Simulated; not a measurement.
# C6H10Cl2OSiZr: single points with varied inputs

How do the results and run time of C6H10Cl2OSiZr respond when the settings are drawn wide?

Program: an electronic-structure code, Gaussian basis. Level of theory: the settings change from run to run. These are calculated values, not measurements.

### 1 The relaxed structure

The geometry comes from an earlier relaxation with PBE0-D4 in a triple-zeta def2 set; it is a stationary point, not always the lowest conformer. Zr takes a core potential in def2 sets; no spin-orbit term is included.

SMILES `C[O][Zr]1234([Cl])([Cl])[C@@H]5[C@H]1[C@H]2[C@@]3([SiH3])[C@@H]54`, 21 atoms, charge 0, spin multiplicity 1.

Atoms are counted from 1 here; the program's logs count them from 0.

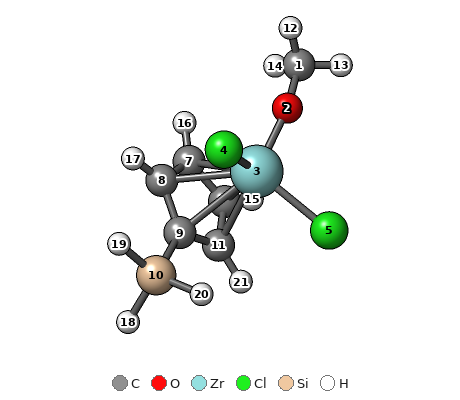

The structure; carbon grey, oxygen red, zirconium light teal, chlorine green, silicon light orange, hydrogen white; atoms are numbered from 1 in the order of the file.

### 2 B2PLYP/def2-TZVPD

in.yaml reads:

```yaml
crystal:
  periodic: [false, false, false]
  atoms:
    - {symbol: C, position_ang: [3.210824, -0.012214, -1.622480]}
    - {symbol: O, position_ang: [1.839602, 0.213733, -1.599737]}
    - {symbol: Zr, position_ang: [0.048196, 0.384350, -1.003393]}
    - {symbol: Cl, position_ang: [-1.229829, -1.053604, -2.403423]}
    - {symbol: Cl, position_ang: [-0.571146, 2.616282, -1.539654]}
    - {symbol: C, position_ang: [0.688152, 0.674558, 1.405245]}
    - {symbol: C, position_ang: [0.822402, -0.704094, 1.124760]}
    - {symbol: C, position_ang: [-0.459360, -1.214751, 0.852937]}
    - {symbol: C, position_ang: [-1.410597, -0.161413, 0.964232]}
    - {symbol: Si, position_ang: [-3.252230, -0.313063, 0.702825]}
    - {symbol: C, position_ang: [-0.679674, 1.002060, 1.317647]}
    - {symbol: H, position_ang: [3.444489, -0.833839, -2.306130]}
    - {symbol: H, position_ang: [3.732342, 0.886379, -1.965255]}
    - {symbol: H, position_ang: [3.581870, -0.271243, -0.624108]}
    - {symbol: H, position_ang: [1.492843, 1.360098, 1.631155]}
    - {symbol: H, position_ang: [1.748208, -1.260686, 1.098752]}
    - {symbol: H, position_ang: [-0.688454, -2.232437, 0.570917]}
    - {symbol: H, position_ang: [-3.950691, -0.067371, 1.992439]}
    - {symbol: H, position_ang: [-3.548026, -1.688080, 0.234346]}
    - {symbol: H, position_ang: [-3.723475, 0.686225, -0.288110]}
    - {symbol: H, position_ang: [-1.095415, 1.989108, 1.457045]}
basis:
  gaussian: {orbitals: def2-TZVPD}
hamiltonian: {xc: {name: B2PLYP}}
```

Run with:

```
$ dft run in.yaml --threads 4 --pin off --events-out ev --progress --plain --max-ram 66560MiB --backend cuda --devices 0, --max-vram 37GiB
```

What it wrote:

```text
Functional definition: B2PLYP
  name "B2PLYP"
  cite "Grimme, J. Chem. Phys. 124, 034108 (2006) doi:10.1063/1.2148954"
  cite "Becke, Phys. Rev. A 38, 3098 (1988) doi:10.1103/PhysRevA.38.3098"
  cite "Lee, Yang & Parr, Phys. Rev. B 37, 785 (1988) doi:10.1103/PhysRevB.37.785"
  parameter a = 0.53
  parameter c = 0.27
  exchange = (1 - a)*b88_x + a*exact_x
  correlation = (1 - c)*lyp_c + c*(mp2_os + mp2_ss)
3571 factors; integrals over basis functions are off by at most 9.2e-4 eV
mean field evaluation 1: about -42595.9846 eV, gradient 7.5e1 eV
mean field evaluation 2: about -42596.1309 eV, gradient 7.5e1 eV
mean field evaluation 4: about -42607.5764 eV, gradient 1.9e1 eV
mean field evaluation 8: about -42608.3697 eV, gradient 3.7e-1 eV
mean field evaluation 16: about -42608.3796 eV, gradient 4.9e-4 eV
mean field -42608.37957068 eV, -1565.8290682255 hartree, gradient 9.4e-6 eV, S^2 0.000000; 0 other end points of the search recorded, 0 dependent functions left out
22 core orbitals not correlated: weight in the atoms' cores, before any rotation towards them, 1.000 or more for the frozen orbitals, at most 0.000 for the correlated occupied ones
reference -42608.37985091 eV, -1565.8290785239 hartree; 35, 35 occupied and 470, 470 virtual orbitals, 3571 factors
second order -67.88668723 eV of doubles, -0.00000000 eV of singles
Total energy: -42626.70925647 eV, -1566.5026717538 hartree
```

Run time: 11 s. Hardware: 1 × H100 (card shared with other runs) with 4 threads, shared host; peak host memory 3.9 GiB.

### 3 r2SCAN/cc-pVTZ-DK

Set apart from the defaults: atoms shaken by 0.08 Å.

in.yaml reads:

```yaml
crystal:
  periodic: [false, false, false]
  atoms:
    - {symbol: C, position_ang: [3.012046, 0.040399, -1.458986]}
    - {symbol: O, position_ang: [1.774205, 0.145281, -1.501032]}
    - {symbol: Zr, position_ang: [-0.003724, 0.402063, -1.096926]}
    - {symbol: Cl, position_ang: [-1.273946, -1.078167, -2.432469]}
    - {symbol: Cl, position_ang: [-0.488585, 2.556499, -1.642355]}
    - {symbol: C, position_ang: [0.742843, 0.608126, 1.353814]}
    - {symbol: C, position_ang: [0.614096, -0.737927, 1.075021]}
    - {symbol: C, position_ang: [-0.379634, -1.219800, 0.800268]}
    - {symbol: C, position_ang: [-1.464571, -0.197009, 0.927212]}
    - {symbol: Si, position_ang: [-3.259243, -0.289115, 0.620344]}
    - {symbol: C, position_ang: [-0.680547, 1.011375, 1.362428]}
    - {symbol: H, position_ang: [3.416039, -0.689469, -2.337192]}
    - {symbol: H, position_ang: [3.746874, 0.853094, -1.916043]}
    - {symbol: H, position_ang: [3.613871, -0.357720, -0.534083]}
    - {symbol: H, position_ang: [1.523712, 1.360599, 1.690864]}
    - {symbol: H, position_ang: [1.713055, -1.238593, 0.952306]}
    - {symbol: H, position_ang: [-0.806924, -2.207642, 0.516703]}
    - {symbol: H, position_ang: [-3.981769, 0.042527, 1.935526]}
    - {symbol: H, position_ang: [-3.641040, -1.691848, 0.223629]}
    - {symbol: H, position_ang: [-3.722402, 0.624217, -0.446080]}
    - {symbol: H, position_ang: [-1.134445, 1.947270, 1.376881]}
basis:
  gaussian: {orbitals: cc-pVTZ-DK}
hamiltonian: {xc: {name: r2SCAN}}
```

The command is unchanged.

What it wrote:

```text
Functional definition: r2SCAN
  name "r2SCAN"
  cite "Furness, Kaplan, Ning, Perdew & Sun, J. Phys. Chem. Lett. 11, 8208 (2020) doi:10.1021/acs.jpclett.0c02405"
  cite "Furness, Kaplan, Ning, Perdew & Sun, J. Phys. Chem. Lett. 11, 9248 (2020) doi:10.1021/acs.jpclett.0c03077"
  parent r2scan
  parameter k0 = 0.174
  parameter k1 = 0.065
  parameter a1 = 4.9479
  exchange = r2scan_x(k0 = k0, k1 = k1, a1 = a1)
  correlation = r2scan_c
3122 factors; their error is unknown
mean field evaluation 1: about -139344.8192 eV, gradient 1.0e2 eV
mean field evaluation 2: about -139186.7851 eV, gradient 2.8e2 eV
mean field evaluation 4: about -139363.7630 eV, gradient 4.6e1 eV
mean field evaluation 8: about -139368.3872 eV, gradient 5.1e-1 eV
mean field evaluation 16: about -139368.3106 eV, gradient 3.7e-2 eV
mean field -139368.31062248 eV, -5121.6909481424 hartree, gradient 4.1e-5 eV, S^2 0.000000; 0 other end points of the search recorded, 0 dependent functions left out
reference -139368.31064787 eV, -5121.6909490754 hartree; 71, 71 occupied and 458, 458 virtual orbitals, 3122 factors
Total energy: -139368.31064787 eV, -5121.6909490754 hartree
Relativity: scalar
```

Run time: 10 s. Hardware: 1 × H100 (card shared with other runs) with 4 threads, shared host; peak host memory 1.2 GiB.

### 4 B3LYP5/def2-SVPD

Options: multiplicity 3, a grid of angular degree 47, a point charge of 0.50 e beside it, the search for lower states set to light.

in.yaml reads:

```yaml
crystal:
  periodic: [false, false, false]
  atoms:
    - {symbol: C, position_ang: [3.210824, -0.012214, -1.622480]}
    - {symbol: O, position_ang: [1.839602, 0.213733, -1.599737]}
    - {symbol: Zr, position_ang: [0.048196, 0.384350, -1.003393]}
    - {symbol: Cl, position_ang: [-1.229829, -1.053604, -2.403423]}
    - {symbol: Cl, position_ang: [-0.571146, 2.616282, -1.539654]}
    - {symbol: C, position_ang: [0.688152, 0.674558, 1.405245]}
    - {symbol: C, position_ang: [0.822402, -0.704094, 1.124760]}
    - {symbol: C, position_ang: [-0.459360, -1.214751, 0.852937]}
    - {symbol: C, position_ang: [-1.410597, -0.161413, 0.964232]}
    - {symbol: Si, position_ang: [-3.252230, -0.313063, 0.702825]}
    - {symbol: C, position_ang: [-0.679674, 1.002060, 1.317647]}
    - {symbol: H, position_ang: [3.444489, -0.833839, -2.306130]}
    - {symbol: H, position_ang: [3.732342, 0.886379, -1.965255]}
    - {symbol: H, position_ang: [3.581870, -0.271243, -0.624108]}
    - {symbol: H, position_ang: [1.492843, 1.360098, 1.631155]}
    - {symbol: H, position_ang: [1.748208, -1.260686, 1.098752]}
    - {symbol: H, position_ang: [-0.688454, -2.232437, 0.570917]}
    - {symbol: H, position_ang: [-3.950691, -0.067371, 1.992439]}
    - {symbol: H, position_ang: [-3.548026, -1.688080, 0.234346]}
    - {symbol: H, position_ang: [-3.723475, 0.686225, -0.288110]}
    - {symbol: H, position_ang: [-1.095415, 1.989108, 1.457045]}
basis:
  gaussian: {orbitals: def2-SVPD, final_grid: {core_spheres: 20, valence_spheres: 16, degree: 47}, point_charges: [{charge: 0.50, position_ang: [7.740, 0.615, -0.781]}]}
magnetization: {spin_polarized: true, initial_magnetization: 2}
hamiltonian: {xc: {name: B3LYP5}}
scf: {lower_state_search: light}
output: {forces: true}
```

The command is unchanged.

What it wrote, shortened:

```text
Functional definition: B3LYP5
  name "B3LYP5"
  cite "Stephens, Devlin, Chabalowski & Frisch, J. Phys. Chem. 98, 11623 (1994) doi:10.1021/j100096a001"
  cite "Becke, Phys. Rev. A 38, 3098 (1988) doi:10.1103/PhysRevA.38.3098"
  cite "Lee, Yang & Parr, Phys. Rev. B 37, 785 (1988) doi:10.1103/PhysRevB.37.785"
  cite "Vosko, Wilk & Nusair, Can. J. Phys. 58, 1200 (1980) doi:10.1139/p80-159"
[...]
2960 factors; their error is unknown
[...]
mean field -42612.24261303 eV, -1565.9710324136 hartree, gradient 4.6e-6 eV, S^2 2.010235; 9 other end points of the search recorded, 0 dependent functions left out
[...]
reference -42612.24301886 eV, -1565.9710473274 hartree; 58, 56 occupied and 277, 279 virtual orbitals, 2960 factors
Total energy: -42612.24301886 eV, -1565.9710473274 hartree
Atom 0 at     3.210824    -0.012214    -1.622480 Å, force    -0.389465     0.054170    -0.178679 eV/Å
[...]
Atom 11 at     3.444489    -0.833839    -2.306130 Å, force     0.126308    -0.232406    -0.176770 eV/Å
Atom 12 at     3.732342     0.886379    -1.965255 Å, force     0.202143     0.272557    -0.116365 eV/Å
Atom 13 at     3.581870    -0.271243    -0.624108 Å, force     0.127400    -0.105668     0.319738 eV/Å
Atom 14 at     1.492843     1.360098     1.631155 Å, force     0.191940     0.190083     0.146589 eV/Å
Atom 15 at     1.748208    -1.260686     1.098752 Å, force     0.216830    -0.102646     0.003211 eV/Å
Atom 16 at    -0.688454    -2.232437     0.570917 Å, force    -0.080123    -0.338568     0.218995 eV/Å
Atom 17 at    -3.950691    -0.067371     1.992439 Å, force    -0.073249     0.013643     0.108308 eV/Å
Atom 18 at    -3.548026    -1.688080     0.234346 Å, force     0.015116    -0.075101    -0.009098 eV/Å
Atom 19 at    -3.723475     0.686225    -0.288110 Å, force    -0.034955     0.051375    -0.028880 eV/Å
Atom 20 at    -1.095415     1.989108     1.457045 Å, force    -0.098342     0.242540     0.166058 eV/Å
Dipole moment:     0.413898    -0.351437     1.067801 e Å
```

It took 23 s on 1 × H100 (card shared with other runs) with 4 threads, shared host; peak host memory 1.4 GiB.

Largest force 2.651 eV/Å, dipole 5.75 D, ⟨S²⟩ 2.010.

### 5 PBE-QIDH/STO-3G

This run has a point charge of 2.00 e beside it, relativity set to none, the search for lower states set to full.

in.yaml, as its differences from that of step 4:

```diff
@@ -25,6 +25,5 @@
 basis:
-  gaussian: {orbitals: def2-SVPD, final_grid: {core_spheres: 20, valence_spheres: 16, degree: 47}, point_charges: [{charge: 0.50, position_ang: [7.740, 0.615, -0.781]}]}
-magnetization: {spin_polarized: true, initial_magnetization: 2}
-hamiltonian: {xc: {name: B3LYP5}}
-scf: {lower_state_search: light}
+  gaussian: {orbitals: STO-3G, point_charges: [{charge: 2.00, position_ang: [6.692, 0.648, 0.397]}]}
+hamiltonian: {xc: {name: PBE-QIDH}, pseudopotentials: {relativity: none}}
+scf: {lower_state_search: full}
 output: {forces: true}
```

Run with:

```
$ dft run in.yaml --threads 4 --pin off --events-out ev --progress --plain --max-ram 66560MiB --backend cpu
```

What it wrote, shortened:

```text
Functional definition: PBE-QIDH
  name "PBE-QIDH"
  cite "Brémond, Sancho-García, Pérez-Jiménez & Adamo, J. Chem. Phys. 141, 031101 (2014) doi:10.1063/1.4890314"
  cite "Perdew, Burke & Ernzerhof, Phys. Rev. Lett. 77, 3865 (1996) doi:10.1103/PhysRevLett.77.3865"
[...]
1267 factors; integrals over basis functions are off by at most 4.0e-5 eV
[...]
mean field -136214.05063802 eV, -5005.7740317475 hartree, gradient 2.3e-6 eV, S^2 0.000000; 3 other end points of the search recorded, 0 dependent functions left out
36 core orbitals not correlated: weight in the atoms' cores, before any rotation towards them, 0.999 or more for the frozen orbitals, at most 0.000 for the correlated occupied ones
reference -136214.05064910 eV, -5005.7740321549 hartree; 35, 35 occupied and 28, 28 virtual orbitals, 1267 factors
second order -17.50203362 eV of doubles, -0.00000000 eV of singles
[...]
Atom 11 at     3.444489    -0.833839    -2.306130 Å, force     0.324225    -0.419774    -0.316561 eV/Å
Atom 12 at     3.732342     0.886379    -1.965255 Å, force     0.422345     0.449685    -0.260565 eV/Å
Atom 13 at     3.581870    -0.271243    -0.624108 Å, force     0.324773    -0.229430     0.540395 eV/Å
Atom 14 at     1.492843     1.360098     1.631155 Å, force     0.222999     0.232948     0.227331 eV/Å
Atom 15 at     1.748208    -1.260686     1.098752 Å, force     0.285225    -0.258740     0.104469 eV/Å
Atom 16 at    -0.688454    -2.232437     0.570917 Å, force    -0.086434    -0.506230    -0.011382 eV/Å
Atom 17 at    -3.950691    -0.067371     1.992439 Å, force     0.743003    -0.206334    -1.078329 eV/Å
Atom 18 at    -3.548026    -1.688080     0.234346 Å, force     0.355013     1.161274     0.386556 eV/Å
Atom 19 at    -3.723475     0.686225    -0.288110 Å, force     0.543814    -0.819032     0.821803 eV/Å
Atom 20 at    -1.095415     1.989108     1.457045 Å, force    -0.195365     0.461559     0.174702 eV/Å
Dipole moment:     0.104839    -0.341460     0.660623 e Å
```

It took 33 s on 4 threads, shared host; peak memory 0.44 GiB.

Largest force 2.161 eV/Å, dipole 3.61 D.

(Part 1 of 2 ends here.)

Hardware for the timed runs behind this: 4 threads (processor not recorded), plus one NVIDIA H100 GPU for 5 of the runs. Some GPUs were shared with other jobs. The program was a development build.
